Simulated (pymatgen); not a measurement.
# Cr₃Ru in two crystal structures

Cr₃Ru is shown here in two structures: cubic Pm3̄n with a = 4.633 Å, and orthorhombic Cmmm with a = 2.884 Å, b = 4.260 Å and c = 8.088 Å; both cells were computed by DFT. Both X-ray powder patterns were calculated from the crystal structure from 10° to 105° for Co Kα radiation (1.7903 Å) (kinematic theory, neutral, spherical atoms, the atoms at rest). Lines under 2 % of the strongest are left out.

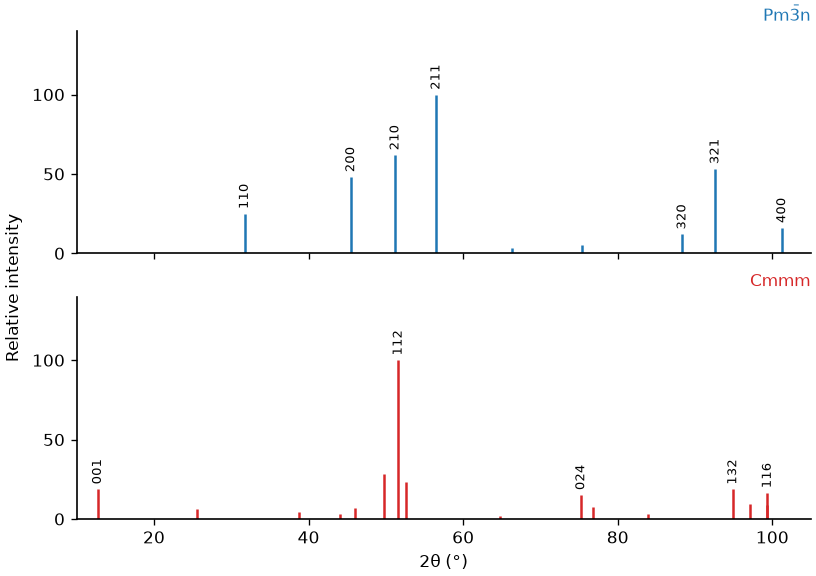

A line at 56.50° (100 %) points to Pm3̄n: Cmmm has none within 0.6° of it. Both take about 12.4 Å³ an atom, so the density would hardly tell them apart. The simulation doesn't tell which of the two is stable.

Measured cost of the runs behind these results (pymatgen, X-ray powder pattern, Cr3Ru): 2 runs, 1.2 s each, on 1 thread of Arm Neoverse V2, shared host.
